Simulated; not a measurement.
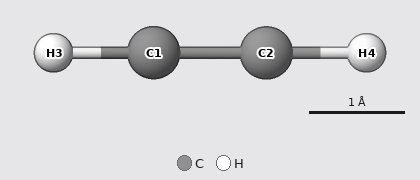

Figure 1. The input geometry (ball-and-stick view, seen at an oblique angle; atoms are numbered from 1 in the order of the input). Bond lengths as drawn: C–C 1.20 Å and C–H 1.06 to 1.07 Å.

# Geometry relaxation, with input and output: C2H2

System: C2H2.
Method: RKS PBE0-D4/def2-TZVP.

Figures and captions count atoms from 1; the log counts them from 0 in places.

Input file
```yaml
crystal:
  periodic: [false, false, false]
  atoms:
    - {symbol: C, position_ang: [-0.022169, 0.718360, -1.972387]}
    - {symbol: C, position_ang: [-0.114817, -0.471868, -1.877410]}
    - {symbol: H, position_ang: [0.059799, 1.776505, -2.060663]}
    - {symbol: H, position_ang: [-0.196942, -1.530044, -1.789141]}
basis:
  gaussian: {orbitals: def2-TZVP}
hamiltonian: {xc: pbe0, dispersion: d4}
relax: {f_tol: 0.005, max_steps: 200}
```

Hardware: 4 threads of AMD EPYC, 15 GiB of memory available, shared host.

Launch command:
```bash
dft run in.yaml --threads 4 --pin off --events-out ev --progress --plain --max-ram 9574MiB
```

Output
```
Functional definition: PBE0
  name "PBE0"
  cite "Adamo & Barone, J. Chem. Phys. 110, 6158 (1999) doi:10.1063/1.478522"
  cite "Perdew, Burke & Ernzerhof, Phys. Rev. Lett. 77, 3865 (1996) doi:10.1103/PhysRevLett.77.3865"
  parent pbe
  parameter a = 0.25
  parameter kappa = 0.804
  parameter beta = 0.06672455060314922
  exchange = (1 - a)*pbe_x(kappa = kappa, mu = beta*pi^2/3) + a*exact_x
  correlation = pbe_c(beta = beta)
448 factors; their error is unknown
mean field evaluation 1: about -2098.2864 eV, gradient 4.1e1 eV
mean field evaluation 2: about -2098.5144 eV, gradient 3.8e1 eV
mean field evaluation 4: about -2102.2469 eV, gradient 7.3e-2 eV
mean field evaluation 8: about -2102.2468 eV, gradient 1.9e-2 eV
mean field -2102.24683652 eV, -77.2561462882 hartree, gradient 4.7e-6 eV, S^2 0.000000; 0 other end points of the search recorded, 0 dependent functions left out
the calculation of the forces begins
reference -2102.24685772 eV, -77.2561470672 hartree; 7, 7 occupied and 67, 67 virtual orbitals, 448 factors
relax step   1: F+E_penalty+E_count = -2102.27093693 eV  Δ(F+E_penalty+E_count) = +0.000e0 eV  max|allowed force component| = 5.614e-2 eV/Å  Δτ_max = 0.0000 Å  (23 SCF iters, accepted)
these checks for a lower state are left out or cut short: starts, cluster_reference, orbital_swaps, neighbouring_geometries, increment
448 factors; their error is unknown
mean field evaluation 16: about -2102.2467 eV, gradient 3.8e-1 eV
mean field -2102.24685975 eV, -77.2561471417 hartree, gradient 2.3e-5 eV, S^2 0.000000; 0 other end points of the search recorded, 0 dependent functions left out
the calculation of the forces begins
reference -2102.24688094 eV, -77.2561479206 hartree; 7, 7 occupied and 67, 67 virtual orbitals, 448 factors
relax step   2: F+E_penalty+E_count = -2102.27096086 eV  Δ(F+E_penalty+E_count) = -2.393e-5 eV  max|allowed force component| = 9.189e-3 eV/Å  Δτ_max = 0.0005 Å  (29 SCF iters, accepted)
these checks for a lower state are left out or cut short: starts, cluster_reference, orbital_swaps, neighbouring_geometries, increment
448 factors; their error is unknown
mean field -2102.24686208 eV, -77.2561472274 hartree, gradient 2.0e-5 eV, S^2 0.000000; 0 other end points of the search recorded, 0 dependent functions left out
the calculation of the forces begins
reference -2102.24688327 eV, -77.2561480062 hartree; 7, 7 occupied and 67, 67 virtual orbitals, 448 factors
relax step   3: F+E_penalty+E_count = -2102.27096320 eV  Δ(F+E_penalty+E_count) = -2.346e-6 eV  max|allowed force component| = 8.068e-3 eV/Å  Δτ_max = 0.0001 Å  (28 SCF iters, accepted)
these checks for a lower state are left out or cut short: starts, cluster_reference, orbital_swaps, neighbouring_geometries, increment
448 factors; their error is unknown
mean field evaluation 32: about -2102.2469 eV, gradient 5.5e-3 eV
mean field -2102.24687103 eV, -77.2561475561 hartree, gradient 2.5e-5 eV, S^2 0.000000; 0 other end points of the search recorded, 0 dependent functions left out
the calculation of the forces begins
reference -2102.24689222 eV, -77.2561483350 hartree; 7, 7 occupied and 67, 67 virtual orbitals, 448 factors
relax step   4: F+E_penalty+E_count = -2102.27097212 eV  Δ(F+E_penalty+E_count) = -8.913e-6 eV  max|allowed force component| = 1.759e-4 eV/Å  Δτ_max = 0.0010 Å  (28 SCF iters, accepted)
```

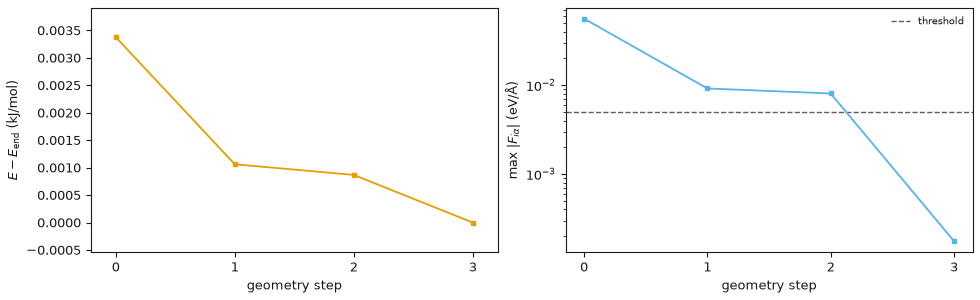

Figure 2. Progress of the relaxation, step by step (the first geometry is step 0 here and step 1 in the log). No atom moves by more than 0.005 Å after the best rigid fit. After 3 geometry steps the energy has fallen by next to nothing (0.0 kJ/mol). The largest force component goes from 0.056 to 0.00018 eV/Å.

```
448 factors; their error is unknown
mean field -2102.24687103 eV, -77.2561475561 hartree, gradient 2.3e-5 eV, S^2 0.000000; 1 other end points of the search recorded, 0 dependent functions left out
the calculation of the forces begins
reference -2102.24689222 eV, -77.2561483350 hartree; 7, 7 occupied and 67, 67 virtual orbitals, 448 factors
Total energy: -2102.27099331 eV, -77.2570340337 hartree
Atom 0 at    -0.022349     0.717969    -1.973572 Å, force     0.000021    -0.000130    -0.000052 eV/Å
Atom 1 at    -0.114734    -0.471491    -1.876230 Å, force     0.000053     0.000147     0.000055 eV/Å
Atom 2 at     0.059843     1.775993    -2.060181 Å, force    -0.000022     0.000159     0.000008 eV/Å
Atom 3 at    -0.196890    -1.529517    -1.789618 Å, force    -0.000052    -0.000176    -0.000011 eV/Å
Dipole moment:     0.000008    -0.000001     0.000001 e Å
```

Trajectory as extended XYZ (Å, eV, eV/Å), 4 frames, from step=1 to step=4
```
4
Properties=species:S:1:pos:R:3:forces:R:3 step=1 energy=-2102.27094
C    -0.0222    0.7184   -1.9724   -0.0053  -0.0561  -0.0052
C    -0.1148   -0.4719   -1.8774    0.0049   0.0545   0.0053
H     0.0598    1.7765   -2.0607   -0.0002  -0.0088   0.0042
H    -0.1969   -1.5300   -1.7891    0.0007   0.0104  -0.0043
4
Properties=species:S:1:pos:R:3:forces:R:3 step=2 energy=-2102.27096
C    -0.0222    0.7180   -1.9725   -0.0005   0.0044  -0.0092
C    -0.1148   -0.4716   -1.8773    0.0002  -0.0048   0.0092
H     0.0598    1.7760   -2.0606    0.0002  -0.0021   0.0034
H    -0.1969   -1.5295   -1.7892    0.0001   0.0025  -0.0034
4
Properties=species:S:1:pos:R:3:forces:R:3 step=3 energy=-2102.27096
C    -0.0222    0.7180   -1.9726   -0.0006   0.0022  -0.0081
C    -0.1148   -0.4716   -1.8772    0.0004  -0.0021   0.0080
H     0.0598    1.7760   -2.0605    0.0004   0.0005   0.0028
H    -0.1969   -1.5295   -1.7893   -0.0002  -0.0005  -0.0028
4
Properties=species:S:1:pos:R:3:forces:R:3 step=4 energy=-2102.27097
C    -0.0223    0.7180   -1.9736    0.0000  -0.0001  -0.0001
C    -0.1147   -0.4715   -1.8762    0.0001   0.0001   0.0001
H     0.0598    1.7760   -2.0602    0.0000   0.0002   0.0000
H    -0.1969   -1.5295   -1.7896   -0.0001  -0.0002   0.0000
```

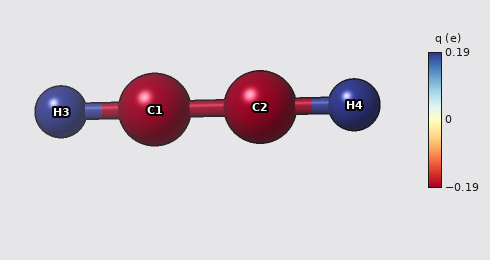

Figure 3. Mulliken charges, as the colour of each atom (ball-and-stick view, seen at a tilt; atoms are numbered from 1 in the order of the input; Mulliken charges depend strongly on the basis). By element: C −0.19 and H +0.19 e.

Results in brief

- outcome: converged
- total energy: −2102.2710 eV
- mean-field energy: −2102.2469 eV
- dispersion energy: −0.0241 eV
- SCF solution under orbital rotations: stable
- largest force (length of the vector) at the end: under 0.001 eV/Å
- dipole moment: 0.00 D
- wall time: 0.65 s (CPU time 1.9 s)
- peak memory: 0.47 GiB
